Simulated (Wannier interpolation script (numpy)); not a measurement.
# Ni: anomalous Hall effect against filling

Nickel (Ni) (space group Fm3̄m, No. 225), with a = 3.524 Å. The ferromagnetic state has a spin moment of 0.68 μB an atom. PBE with spin–orbit coupling in the unnamed code, Wannier interpolation from 7 × 7 × 7 to 126 × 126 × 126 k-points, with Fermi occupations at 300 K. Moments lie along a face diagonal of the cube. The conductivity is counted along the magnetisation, which points against the majority spins.

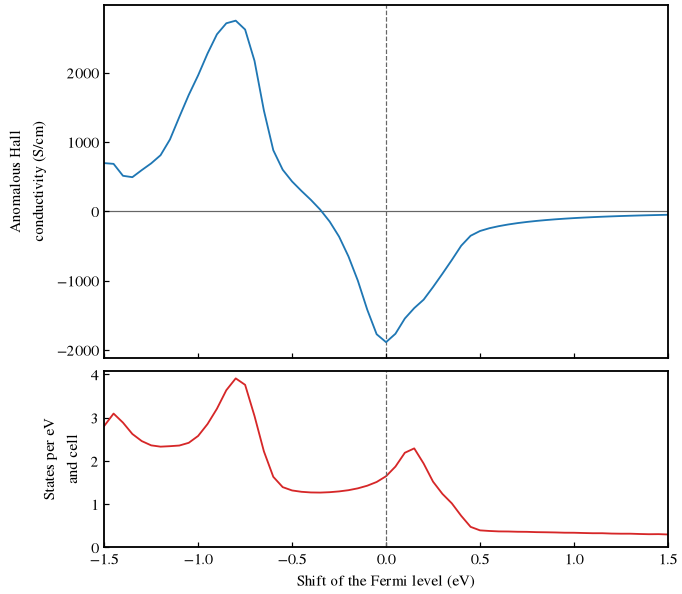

**How large is the anomalous Hall conductivity at the Fermi level?** −1890 S/cm.

**Does the sign change within the plot, and where?** Yes, at about −0.35 eV.

**Would a small change of filling matter?** Somewhat: within ±0.1 eV the value runs from −1890 to −1420 S/cm.

Quantum ESPRESSO, with its own potentials, gives −1930 S/cm for the same cell. Small kinks in the curve can come from the finite mesh. About −650 S/cm is measured for bulk nickel, as quoted by X. Wang and co-workers, arXiv:0708.0858 (2007), who compute −2203 S/cm with moments along a body diagonal. The value here has the measured sign and is 2.9 times the measured size. Part of the excess is put down to the functional, which splits nickel's spin bands too far. Shifting the Fermi level leaves the bands as they are, which real doping does only roughly. Impurity scattering (skew scattering, side jump) isn't included.

Measured cost: 3.1 min on 4 threads of Arm Neoverse N1, shared host (Wannier interpolation script, sums over meshes up to 126×126×126, PBE, spin-orbit, Ni, 1 atom, k-mesh 7×7×7, cutoff 1070 eV). The earlier runs whose files it reads are not counted.
